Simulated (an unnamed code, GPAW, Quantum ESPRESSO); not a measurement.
# Angle-resolved view of monolayer PbSnS2, part 7 of 9

Wanted: the bands by layer, the work function or ionisation potential, and valence spectra of monolayer PbSnS2.

unnamed code, Quantum ESPRESSO 7.5 and GPAW 26.7.0; DFT, PBEsol, plane-wave PAW, default files, scalar-relativistic (the session's first sound run).

So far. Step 2 (The crystal that the slab is cut from): The largest force, 0.32 eV/Å, shows that the atoms would still move at this level, mesh and basis. At -1.8 GPa the cell is away from the equilibrium volume of this level: left free, it would shrink. Step 4 (Layer-resolved bands, DOS and potential): The largest force component on a free atom is 0.028 eV/Å, so the atoms are at rest for these settings too.

### Step 10. The same cell in GPAW (continued)

Level of this step: DFT, PBEsol, PAW datasets of GPAW, plane waves, scalar-relativistic (GPAW).

Peaks of A(k,E) at the labelled points: for each region the eleven nearest the zero at most, each over 6 % of that point's highest, and the highest may be left out; weight and spread sum the levels within three half widths or 0.3 eV, so near peaks share levels. Peaks of the spectral function, the first 40 of 130 rows:

```
point  weight on  E (eV)  A (1/eV)  weight near the peak  rms spread of levels (eV)
    X      total   -6.83     2.132                     1                          0
    X      total   -2.19     3.378                     2                      0.091
    X      total   -1.57     4.224                     2                      0.043
    X      total   -0.57     2.458                     1                          0
    X      total   -0.09     2.411                     1                          0
    X      total    1.73     2.983                     2                      0.112
    X      total    1.91     3.015                     2                      0.112
    X      total    2.77     3.343                     2                      0.095
    X      total    2.87     3.381                     2                      0.095
    X      total    3.41     3.081                     2                      0.119
    X      total    3.61     2.964                     2                      0.119
    X        top   -6.83     0.243                 0.112                          0
    X        top   -2.31     1.178                 0.635                      0.085
    X        top   -1.53     1.787                 0.805                       0.02
    X        top   -0.59      1.58                 0.706                          0
    X        top   -0.11     0.442                 0.125                          0
    X        top    1.71     1.587                  0.85                      0.094
    X        top    2.73     1.818                 0.846                      0.053
    X        top    3.41     1.474                 0.858                      0.114
    X     middle   -6.83     0.353                 0.165                          0
    X     middle   -2.27     1.008                 0.616                      0.091
    X     middle   -1.57     0.847                  0.39                      0.043
    X     middle   -0.57     0.513                 0.211                          0
    X     middle   -0.09     0.441                  0.18                          0
    X     middle    1.75     0.362                 0.243                      0.112
    X     middle    1.91     0.382                 0.243                      0.112
    X     middle    2.77     0.487                 0.288                      0.095
    X     middle    2.87     0.486                 0.288                      0.095
    X     middle    3.41     0.492                  0.33                      0.119
    X     middle    3.61     0.493                  0.33                      0.119
    X     bottom   -6.83     1.536                 0.723                          0
    X     bottom   -2.15     1.422                 0.749                      0.086
    X     bottom   -1.61     1.818                 0.805                      0.016
    X     bottom   -0.09     1.531                 0.694                          0
    X     bottom    1.93      1.66                 0.906                      0.097
    X     bottom    2.91      1.88                 0.866                      0.055
    X     bottom    3.63     1.377                 0.804                      0.113
    Γ      total   -6.91     2.144                     1                          0
    Γ      total   -4.81     2.196                     1                          0
    Γ      total   -3.39     2.597                     2                      0.216
```

From the valence-band maximum. Planar mean, electrostatic potential against z:

```
z (Å)  planar mean, electrostatic potential (eV)
    0                                       4.52
    2                                       4.84
    4                                       4.84
    6                                       4.27
    8                                      -11.2
   10                                      -18.1
   12                                       3.85
   14                                       4.20
   16                                       4.20
```

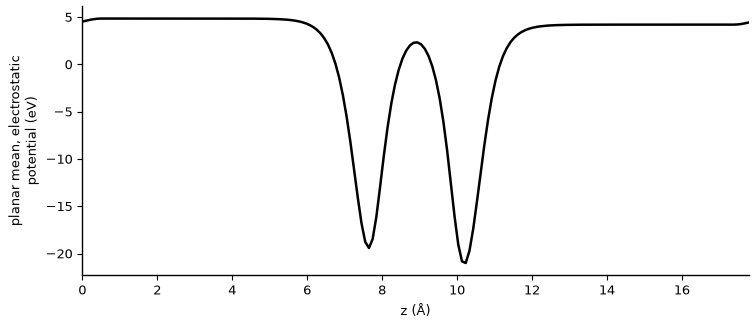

Planar mean, electrostatic potential against z.

The DOS has structure finer than the step of the table below, so its rows give means over 2 eV, whole bins alone (the curve runs from -22.0 to 4.78 eV). Peaks (eV: height): -20.6: 42.9, -16.3: 41.3, -11.6: 6.80, -2.8: 6.03, 4.4: 5.92.

The DOS by E, zero at the valence-band maximum; means over each step:

```
E (eV)  DOS (states/eV/cell)
   -20                  5.00
   -18                     0
   -16                  5.00
   -14                0.0593
   -12                  1.94
   -10                     0
    -8                 0.975
    -6                 0.999
    -4                  1.14
    -2                  3.63
     0                  1.26
     2                  1.82
```

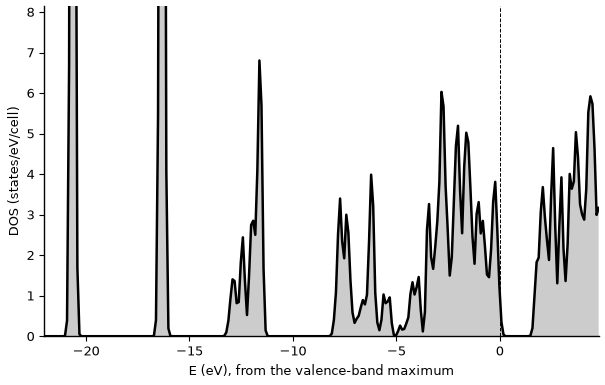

DOS against E. The peaks of deep states run off the scale.

Levels are drawn here with a half width of 0.15 eV, so heights of A(k,E) don't compare between steps with other widths.

(Part 7 of 9 ends here.)

[Logs are printed without paths, hosts, clocks, repeated set-up lines and the standing remarks that a program may print on its own settings, such as how far it seeks lower states.]

[Hosts, paths, dates, database ids (printed as entryN), source tags and the programs' standing remarks are cut or masked in the printed files.]

[Maps of the electrostatic potential energy from the unnamed code leave out the sawtooth potential of an applied field or a dipole correction, so their vacuum need not be flat; work functions include it.]
